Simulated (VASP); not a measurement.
# Vibrational modes of NbAs

NbAs (space group I4₁md, No. 109), a = 3.420 Å and c = 11.534 Å. The arrows show how the atoms move in three of the vibrations at the zone centre; half a period later all arrows turn round. Modes computed with LDA in VASP (10 × 10 × 10 k-points), at the computed lattice constants.

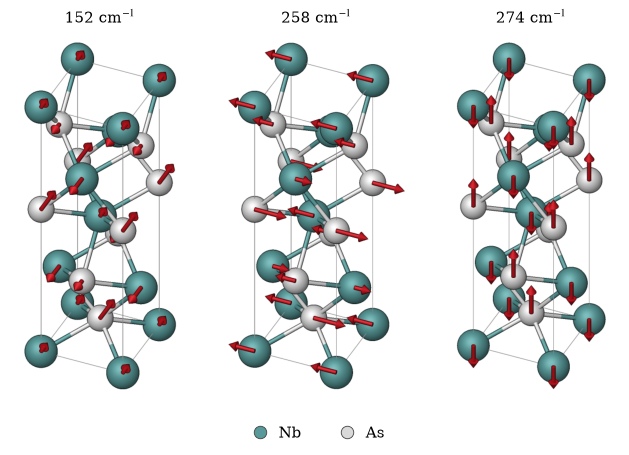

The mode at 152 cm⁻¹ is twofold, so the motion can also point elsewhere; in it As has 52 % of the kinetic energy. The mode at 258 cm⁻¹ is twofold, so the motion can also point elsewhere; in it As has 55 % of the kinetic energy. The mode at 274 cm⁻¹: As has 55 % of the kinetic energy.

The run (VASP, DFPT phonons, LDA, NbAs, 4 atoms, k-mesh 10×10×10, cutoff 450 eV) took 11 min on 16 MPI ranks of AMD EPYC 7R43 (Zen 3), shared host.
